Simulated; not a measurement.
# Single-point calculation, with input and output: ZnSe

The run: single-point calculation of ZnSe (2 atoms in the cell). Method and program: DFT r2SCAN, scalar-relativistic, plane waves, PAW, no spin polarisation.

The structure derives from an entry of the Crystallography Open Database. Figures and captions count atoms from 1; the log counts them from 0 in places.

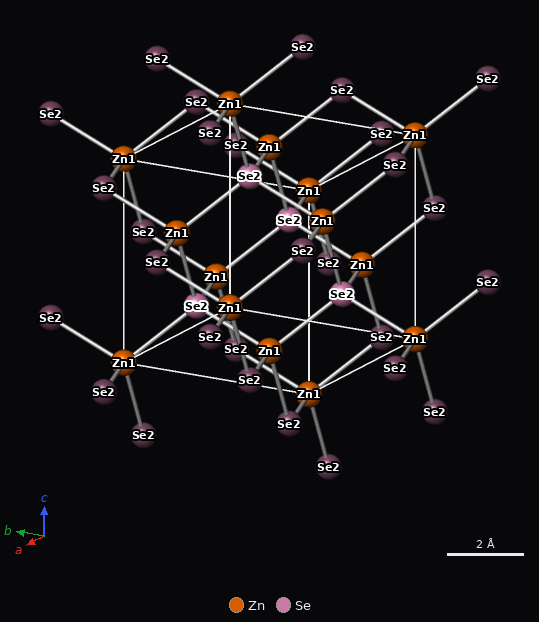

*The structure (ball-and-stick view of the cell 4 times as large as that of the calculation, set on its symmetry axes, seen at an oblique angle; neighbours outside the cell are drawn fainter; atoms are numbered from 1 in the order of the input).*

Near neighbours in the crystal (not all of them lie inside the picture): Zn has 4 Se at 2.45 Å; Se has 4 Zn at 2.45 Å.

Input:
```yaml
crystal:
  lattice:
    - [0.0, 2.8329452334, 2.8329452334]
    - [2.8329452334, 0.0, 2.8329452334]
    - [2.8329452334, 2.8329452334, 0.0]
  atoms:
    - { symbol: Zn, position: [0.0, 0.0, 0.0] }
    - { symbol: Se, position: [0.75, 0.75, 0.75] }
basis:
  ecutwfc: 500
kpoints:
  mp_grid: { grid: [10, 10, 10] }
hamiltonian:
  xc: r2scan
scf:
  occupations: { method: gaussian, width: 0.05 }
output:
  forces: true
  stress: true
  eigenvalues: true
  write_density: true
  write_potential: true
  elf: true
  volumetric_format: npy
```

Launch command:
```bash
dft run input.yaml --threads 1 --pin off --max-ram 2560MiB --backend cpu --events-out ev --progress --plain --runs-dir out
```

Output:
```
Engine: dft, x86_64-unknown-linux-gnu
Pseudopotentials: kind: paw
Pseudopotential: Zn, paw, valence charge 12, recommended cutoff 500 eV (meta_gga), Zn.paw
Pseudopotential: Se, paw, valence charge 16, recommended cutoff 500 eV (meta_gga), Se.paw
Functional definition: r2SCAN
  parameter k0 = 0.174
  parameter k1 = 0.065
  parameter a1 = 4.9479
  exchange = r2scan_x(k0 = k0, k1 = k1, a1 = a1)
  correlation = r2scan_c
Crystal: 2 atoms, lattice volume = 45.472 Å³
Basis set: ecut = 500 eV, 1139 PW (Γ), exchange–correlation on 120×120×120 points (64 copies of the dense FFT grid, shifted against one another)
Bands: 18, of which v1, the nominal top of the filled ones, is band 14 counted from 1 (13 counted from 0)
Symmetry: 24 space group operations
Space group: F-43m (ITA 216), of the structure as read, at distance tolerance 3.6e-5 Å
k-points: 47 of 1000 (time reversal used)
Non-local potential: Zn, projectors of the file, l = 0: 2, l = 1: 2, l = 2: 3, l = 3: 1
Non-local potential: Se, projectors of the file, l = 0: 2, l = 1: 2, l = 2: 3, l = 3: 1
PAW form: soft (Blöchl's): semilocal exchange-correlation on the pseudo side does not see the compensation charge
PAW frozen core: Zn, regenerated for the run's functional (the file was generated under x = pbe(κ = 0.804, μ = 0.2195149727645171), c = pbe(β = 0.06672455060314922))
PAW frozen core: Se, regenerated for the run's functional (the file was generated under x = pbe(κ = 0.804, μ = 0.2195149727645171), c = pbe(β = 0.06672455060314922))
PAW one-centre angular grid: Zn, 590 points (default); XC on 261 of its mesh's 2673 points in the sphere
PAW one-centre angular grid: Se, 590 points (default); XC on 160 Gauss nodes
Initial density: superposition of atomic densities (neutral atoms: chi_scale 0, normalization atom), corrected by the library's trained network
Initial wavefunctions: pseudopotential atomic-orbital guess
Functional: x = r2scan, c = r2scan; τ floored in thin density (d = 2e-4 eV/Å³)
SCF iter   1: F=—  HF=-8805.502575 eV  |F-HF|=—  |Δ(HF+E_count)|=         —  Δρ=1.40e-2  dr2=4.15e-2  dr2_τ=5.62e-3  ethr=1.77e-3  ⟨swp⟩=5.7  Hψ=4402  notcnv=0
preconditioner: auto → none  [insulator: Δε(μ)=1.861 eV  Ē_g=12.736 eV  σ=0.050 eV  W_gap=1.00  n_scr=14 (ndim 8)  ℏωp=23.4 eV  f_vac=0.117  D(μ)=0.00/eV (n_scr^D=0)  ε∞_Penn≈4.4]
SCF iter   2: F=—  HF=-8805.502419 eV  |F-HF|=—  |Δ(HF+E_count)|=   1.56e-4  Δρ=3.22e-3  dr2=5.43e-3  dr2_τ=1.93e-4  ethr=1.48e-4  ⟨swp⟩=2.0  Hψ=1789  notcnv=0
SCF iter   3: F=—  HF=-8805.498859 eV  |F-HF|=—  |Δ(HF+E_count)|=   3.56e-3  Δρ=2.69e-3  dr2=1.37e-3  dr2_τ=1.15e-5  ethr=1.94e-5  ⟨swp⟩=2.0  Hψ=1410  notcnv=0
SCF iter   4: F=—  HF=-8805.499042 eV  |F-HF|=—  |Δ(HF+E_count)|=   1.83e-4  Δρ=5.34e-4  dr2=7.74e-5  dr2_τ=3.84e-6  ethr=4.91e-6  ⟨swp⟩=2.0  Hψ=1596  notcnv=0
SCF iter   5: F=—  HF=-8805.499032 eV  |F-HF|=—  |Δ(HF+E_count)|=   9.86e-6  Δρ=4.14e-5  dr2=5.24e-7  dr2_τ=1.77e-8  ethr=2.76e-7  ⟨swp⟩=2.0  Hψ=1504  notcnv=0
SCF iter   6: F=—  HF=-8805.499032 eV  |F-HF|=—  |Δ(HF+E_count)|=   3.16e-9  Δρ=3.47e-5  dr2=4.50e-7  dr2_τ=5.64e-9  ethr=3.57e-10  ⟨swp⟩=9.6  Hψ=7154  notcnv=0
SCF iter   7: F=-8805.499032 eV  HF=-8805.499032 eV  |F-HF|=9.06e-9  |Δ(HF+E_count)|=   3.81e-8  Δρ=1.16e-5  dr2=4.59e-8  dr2_τ=1.41e-10  ethr=3.57e-10  ⟨swp⟩=6.0  Hψ=5058  notcnv=0
SCF 1 converged in 7 iterations: F = -8805.499032 eV  dr2 = 4.59e-8
  greatest PAW one-centre occupation: 1.000 electrons in one spin orbital (limit 2), on the Se atom at site 1 (counted from 0), in its partial waves of l = 2
SCF converged after 7 iterations
Free energy (F): -8805.499032 eV
Harris-Foulkes:  -8805.499032 eV  (|F-HF|=9.06e-9)
Internal energy: -8805.499032 eV  (E = F + TS)
E sigma→0 (E₀):  -8805.499032 eV
Fermi energy:    7.412256 eV
--- Per-component energies (eV) ---
  E_band       = -399.472167
  E_kinetic    = 249.548813
  E_local      = -4396.508220  (includes V_loc(G=0)·N_el)
  E_nonlocal   = 22.940610
  E_hartree    = 2039.929500
  E_xc         = -222.225074
  E_vxc        = -159.277058  (∫ρ·V_xc dr)
  E_paw        = -3775.473213  (= ΣΔE_a)
  E_vpaw       = -204.102140  (= ΣTr[D̂ρ^β])
  E_aug_tail   = -0.000240  (compensation charges beyond the density's cutoff)
  E_vtau       = 8.077029  (kinetic-family band-sum trace: ∫τ·v_τ [+ j·A + Jᵃ·Aᵃ] dr)
  E_ewald      = -2721.763818
  E_core_change = -1.947389  (= ΣΔE_core)
  E_smearing   = -0.000000  (= −TS)
  E_closure    = 0.000000  (closes the sum)
  Σ components = -8805.499032   (vs F -8805.499032, Δ=0.00e0)
--- Forces (eV/Å), atoms counted from 1 ---
  atom   1  Zn    -0.00000000     0.00000000     0.00000000
  atom   2  Se     0.00000000     0.00000000    -0.00000000
  max |Σ_I F_I| component: 1.90e-16 eV/Å
--- Stress (GPa, compression-positive) ---
       -0.017762       0.000000       0.000000
        0.000000      -0.017762       0.000000
       -0.000000       0.000000      -0.017762
  P = ⅓ Tr σ = -0.0178 GPa (-0.178 kbar)
--- Band table (eV; the first three rows and the last of 47) ---
  k-point 0: bands = ["-41.0979", "-41.0979", "-41.0979", "-41.0919", "-41.0919", "-7.2395", "-0.2164", "-0.2164", "-0.2164", "0.1858", "0.1858", "6.4779", "6.4779", "6.4779", "8.3451", "12.7986", "12.7986", "12.7986"]
  k-point 1: bands = ["-41.0979", "-41.0979", "-41.0979", "-41.0919", "-41.0919", "-7.1718", "-0.2113", "-0.2055", "-0.2055", "0.1848", "0.1848", "5.5756", "6.3765", "6.3765", "9.0470", "12.7160", "12.9745", "12.9745"]
  k-point 2: bands = ["-41.0979", "-41.0979", "-41.0979", "-41.0919", "-41.0919", "-6.9858", "-0.1814", "-0.1782", "-0.1782", "0.1844", "0.1844", "4.1421", "6.1324", "6.1324", "9.6851", "13.0716", "13.3228", "13.3228"]
  k-point 46: bands = ["-41.0979", "-41.0977", "-41.0975", "-41.0920", "-41.0918", "-6.1367", "-0.0930", "0.0101", "0.1174", "0.1834", "0.4791", "1.7523", "3.7079", "3.8101", "11.8348", "12.1941", "14.6625", "15.1199"]
```

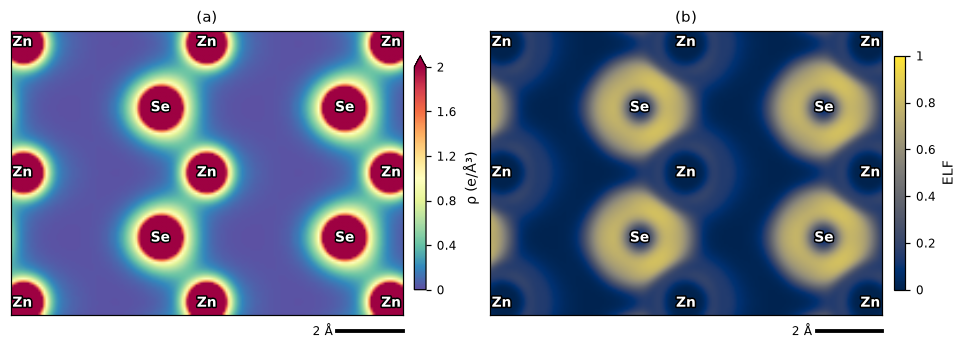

*(a) valence pseudo-density; (b) electron localisation function on the (101) plane of the conventional cell.*

Zn–Se (2.45 Å): ρ at the midpoint is about 0.47 e/Å³; the ELF is about 0.60 at the midpoint. Away from the nuclei the density in this plane falls to 0.01 e/Å³ at its lowest. In a PAW calculation such maps are meaningful between the atoms, not at the nuclei.

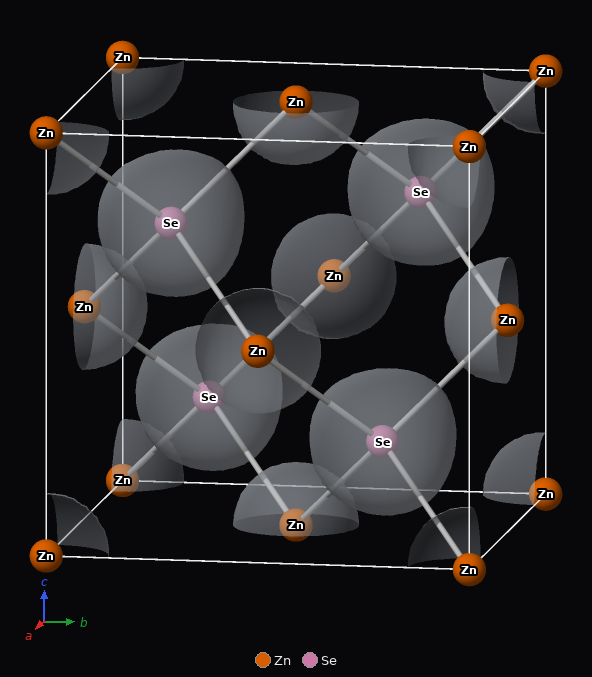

*Isosurface of the valence pseudo-density at 0.6 e/Å³ (grey), seen slightly off an axis. Sticks mark near contacts. The outline is the cell set on symmetry axes.*

At this value the density breaks into separate islands; it holds about 80 % of the electrons treated as valence. It is pinched off along the Zn–Se (2.45 Å) contacts. On the grid the lowest density along these lines, outside the cores, is 0.42 e/Å³ (Zn–Se, 2.45 Å).

Results in brief:

```tsv
quantity	value
outcome	converged
space group (tolerance 0.01 Å)	F-43m (216)
electrons treated	28
free energy	−8805.4990 eV
Fermi energy	7.412 eV
gap on the k-point mesh	1.87 eV
pressure	−0.02 GPa
largest force (length of the vector)	under 0.001 eV/Å
hardware	1 thread of AMD EPYC (Zen 3), 32 GiB of memory available, shared host
wall time	12 s
peak memory	0.53 GiB
```
